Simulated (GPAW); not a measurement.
# AlP: how losses change with momentum transfer

AlP, cubic, space group F4̄3m (No. 216), a = 5.451 Å. GPAW computed the loss function with PBE in the random-phase approximation, with local fields, on 11 × 11 × 11 k-points and with Lorentzian lines of 0.30 eV full width. Each curve belongs to one momentum that the fast electron hands over, and is widened by a Gaussian of 0.8 eV, much as a spectrometer would do.

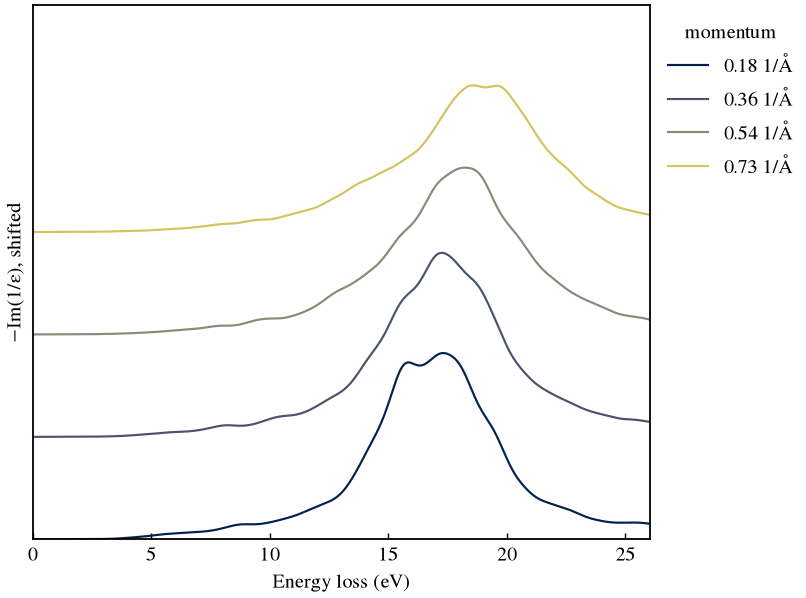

| momentum (1/Å) | highest point (eV) | its height |
| --- | --- | --- |
| 0.18 | 17.3 | 3.05 |
| 0.36 | 17.2 | 3.01 |
| 0.54 | 18.2 | 2.73 |
| 0.73 | 18.6 | 2.40 |

The highest point moves up with momentum, from 17.3 to 18.6 eV. Such a step can come from weight that passes from one maximum to another, rather than from one excitation that shifts. The momentum points along a body diagonal of the cube.

Small ripples in the curves can come from the mesh.

Wall times in the study that this comes from, which may hold more runs than are used here (GPAW, PBE, AlP, 2 atoms, cutoff 500 eV), all on 1 thread of Intel Xeon Platinum 8488C (Sapphire Rapids), shared host:

| run | k-mesh | local-field cutoff | wall time |
| --- | --- | --- | --- |
| SCF | 7×7×7 | – | 4.2 s |
| states at fixed density | 11×11×11 | – | 15 s |
| loss spectrum | 11×11×11 | 50 eV | 16 s |

Each time is that of one step. Some steps read the files of earlier runs, which need not all be listed here.
